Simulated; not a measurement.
## Single-point calculation of C

C (P6₃/mmc, 4 atoms in the cell), computed with DFT r2SCAN, scalar-relativistic, plane waves, PAW, no spin polarisation.

The structure derives from a Materials Project entry. Figures and captions count atoms from 1; the log counts them from 0 in places.

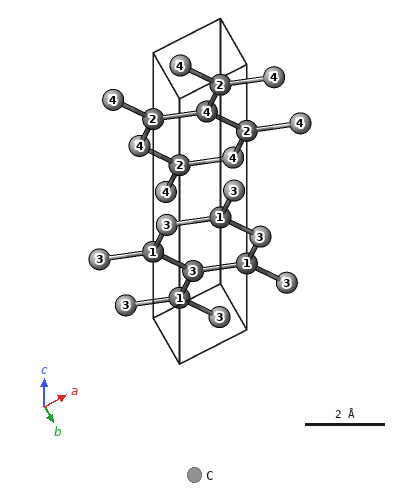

The structure as given in the input (ball-and-stick view of the cell of the calculation, seen at an oblique angle; neighbours outside the cell are drawn fainter; atoms are numbered from 1 in the order of the input). An atom can appear more than once, as a periodic image.

## Summary

| quantity | value |
| --- | --- |
| outcome | converged |
| space group (tolerance 0.01 Å) | P6₃/mmc (194) |
| electrons treated | 16 |
| free energy | −1006.6426 eV |
| Fermi energy | 5.364 eV |
| gap on the k-point mesh | none (metallic) |
| pressure | −3.56 GPa |
| largest force (length of the vector) | under 0.001 eV/Å |
| hardware | 1 thread of Arm Neoverse N1, 24 GiB of memory available, shared host |
| wall time | 6.8 s |
| peak memory | 0.37 GiB |

## The input
```yaml
crystal:
  lattice:
    - [2.4672912616, 0.0, 0.0]
    - [-1.2336456308, 2.1367369111, 0.0]
    - [0.0, 0.0, 7.803073]
  atoms:
    - { symbol: C, position: [0.0, 0.0, 0.25] }
    - { symbol: C, position: [0.0, 0.0, 0.75] }
    - { symbol: C, position: [0.33333333, 0.66666667, 0.25] }
    - { symbol: C, position: [0.66666667, 0.33333333, 0.75] }
basis:
  ecutwfc: 500
kpoints:
  mp_grid: { grid: [12, 12, 4] }
hamiltonian:
  xc: r2scan
scf:
  occupations: { method: gaussian, width: 0.1 }
output:
  forces: true
  stress: true
  eigenvalues: true
```

Run as:
```bash
dft run input.yaml --threads 1 --pin off --max-ram 2560MiB --backend cpu --events-out ev --progress --plain --runs-dir out
```

## The program's output
```
Engine: dft, aarch64-unknown-linux-gnu
Pseudopotentials: kind: paw
Pseudopotential: C, paw, valence charge 4, recommended cutoff 500 eV (meta_gga), C.paw
Functional definition: r2SCAN
  parameter k0 = 0.174
  parameter k1 = 0.065
  parameter a1 = 4.9479
  exchange = r2scan_x(k0 = k0, k1 = k1, a1 = a1)
  correlation = r2scan_c
Crystal: 4 atoms, lattice volume = 41.137 Å³
Basis set: ecut = 500 eV, 1067 PW (Γ), exchange–correlation on 72×72×240 points (64 copies of the dense FFT grid, shifted against one another)
Bands: 12, of which v1, the nominal top of the filled ones, is band 8 counted from 1 (7 counted from 0)
Symmetry: 24 space group operations
Space group: P63/mmc (ITA 194), of the structure as read, at distance tolerance 3.5e-5 Å
k-points: 57 of 576
Non-local potential: C, projectors of the file, l = 0: 2, l = 1: 2, l = 2: 1
PAW form: soft (Blöchl's): semilocal exchange-correlation on the pseudo side does not see the compensation charge
PAW frozen core: C, regenerated for the run's functional (the file was generated under x = pbe(κ = 0.804, μ = 0.2195149727645171), c = pbe(β = 0.06672455060314922))
PAW one-centre angular grid: C, 302 points (default); XC on 239 of its mesh's 2573 points in the sphere
Initial density: superposition of atomic densities (neutral atoms: chi_scale 0, normalization atom), corrected by the library's trained network
Initial wavefunctions: pseudopotential atomic-orbital guess
Functional: x = r2scan, c = r2scan; τ floored in thin density (d = 2e-4 eV/Å³)
SCF iter   1: F=—  HF=-1006.566898 eV  |F-HF|=—  |Δ(HF+E_count)|=         —  Δρ=7.83e-3  dr2=7.42e-3  dr2_τ=7.98e-1  ethr=1.77e-3  ⟨swp⟩=5.6  Hψ=3919  notcnv=0
preconditioner: auto → LDOS  [metal: Δε(μ)=0.002 eV  Ē_g=16.293 eV  σ=0.100 eV  W_gap=0.01  n_scr=4 (ndim 8)  ℏωp=23.2 eV  f_vac=0.156  D(μ)=0.40/eV (n_scr^D=2)  β→1.0]
SCF iter   2: F=—  HF=-1006.642617 eV  |F-HF|=—  |Δ(HF+E_count)|=   7.57e-2  Δρ=1.40e-3  dr2=3.93e-4  dr2_τ=2.71e-5  ethr=4.64e-5  ⟨swp⟩=2.0  Hψ=1824  notcnv=0
SCF iter   3: F=—  HF=-1006.642621 eV  |F-HF|=—  |Δ(HF+E_count)|=   3.96e-6  Δρ=3.67e-4  dr2=4.08e-5  dr2_τ=1.10e-5  ethr=2.46e-6  ⟨swp⟩=2.0  Hψ=1135  notcnv=0
SCF iter   4: F=—  HF=-1006.642617 eV  |F-HF|=—  |Δ(HF+E_count)|=   3.58e-6  Δρ=8.47e-5  dr2=2.05e-6  dr2_τ=3.43e-7  ethr=2.55e-7  ⟨swp⟩=2.0  Hψ=1133  notcnv=0
SCF iter   5: F=—  HF=-1006.642617 eV  |F-HF|=—  |Δ(HF+E_count)|=   3.29e-8  Δρ=2.92e-5  dr2=2.72e-7  dr2_τ=7.48e-8  ethr=1.28e-8  ⟨swp⟩=2.0  Hψ=1107  notcnv=0
SCF iter   6: F=-1006.642617 eV  HF=-1006.642617 eV  |F-HF|=5.27e-9  |Δ(HF+E_count)|=   1.15e-8  Δρ=9.21e-6  dr2=2.65e-8  dr2_τ=6.24e-10  ethr=6.25e-10  ⟨swp⟩=5.7  Hψ=3278  notcnv=0
SCF 1 converged in 6 iterations: F = -1006.642617 eV  dr2 = 2.65e-8
  greatest PAW one-centre occupation: 0.684 electrons in one spin orbital (limit 2), on the C atom at site 1 (counted from 0), in its partial waves of l = 0
```

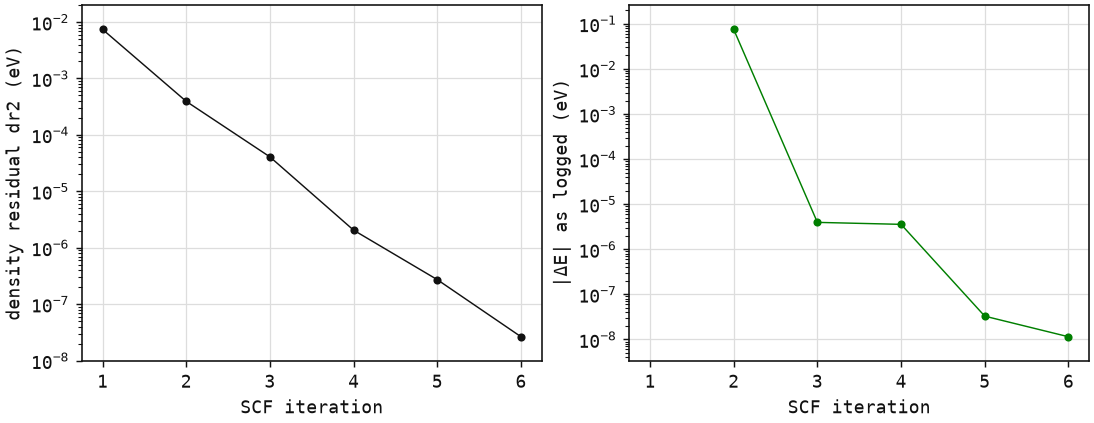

Convergence of the self-consistent field: density residual dr2 and size of the energy change against the SCF iteration. The residual falls at every step.

```
SCF converged after 6 iterations
Free energy (F): -1006.642617 eV
Harris-Foulkes:  -1006.642617 eV  (|F-HF|=5.27e-9)
Internal energy: -1006.640639 eV  (E = F + TS)
E sigma→0 (E₀):  -1006.641628 eV
Entropy (-TS):   -0.001978 eV (-0.494 meV/atom)
Fermi energy:    5.363905 eV
--- Per-component energies (eV) ---
  E_band       = -69.827927
  E_kinetic    = 361.642819
  E_local      = -780.578555  (includes V_loc(G=0)·N_el)
  E_nonlocal   = 107.373502
  E_hartree    = 257.367148
  E_xc         = -188.281940
  E_vxc        = -260.905403  (∫ρ·V_xc dr)
  E_paw        = -403.348959  (= ΣΔE_a)
  E_vpaw       = -26.809851  (= ΣTr[D̂ρ^β])
  E_aug_tail   = 0.000021  (compensation charges beyond the density's cutoff)
  E_vtau       = 14.712703  (kinetic-family band-sum trace: ∫τ·v_τ [+ j·A + Jᵃ·Aᵃ] dr)
  E_ewald      = -360.715580
  E_core_change = -0.099095  (= ΣΔE_core)
  E_smearing   = -0.001978  (= −TS)
  E_closure    = 0.000000  (closes the sum)
  Σ components = -1006.642617   (vs F -1006.642617, Δ=0.00e0)
--- Forces (eV/Å), atoms counted from 1 ---
  atom   1  C     -0.00000000    -0.00000000    -0.00000000
  atom   2  C     -0.00000000     0.00000000     0.00000000
  atom   3  C      0.00000000     0.00000000     0.00000000
  atom   4  C      0.00000000    -0.00000000    -0.00000000
  max |Σ_I F_I| component: 4.44e-16 eV/Å
--- Stress (GPa, compression-positive) ---
       -4.837590      -0.000000       0.000000
       -0.000000      -4.837590      -0.000000
        0.000000      -0.000000      -1.012470
  P = ⅓ Tr σ = -3.5626 GPa (-35.626 kbar)
--- Band table (eV; the first three rows and the last of 57) ---
  k-point 0: bands = ["-15.4253", "-15.3425", "-3.1047", "-2.2268", "2.1038", "2.1038", "2.1074", "2.1074", "8.8008", "13.2319", "14.0172", "14.0172"]
  k-point 1: bands = ["-15.4134", "-15.3548", "-2.9888", "-2.3703", "2.1044", "2.1044", "2.1069", "2.1069", "9.2715", "12.2153", "14.0192", "14.0192"]
  k-point 2: bands = ["-15.3843", "-15.3843", "-2.6931", "-2.6931", "2.1056", "2.1056", "2.1056", "2.1056", "10.5420", "10.5420", "14.0239", "14.0239"]
  k-point 56: bands = ["-8.1269", "-8.1269", "-8.1261", "-8.1261", "-5.7171", "-5.7171", "5.3652", "5.3652", "5.3661", "5.3661", "16.0193", "16.0193"]
```

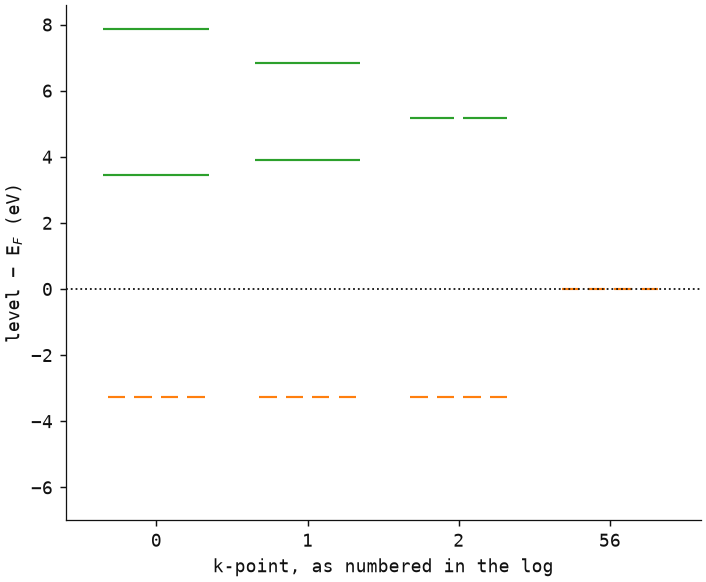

Kohn–Sham levels near the Fermi level (dotted) at the few k-points that the log prints; levels within 0.02 eV of each other stand side by side. The system is metallic on the full mesh.
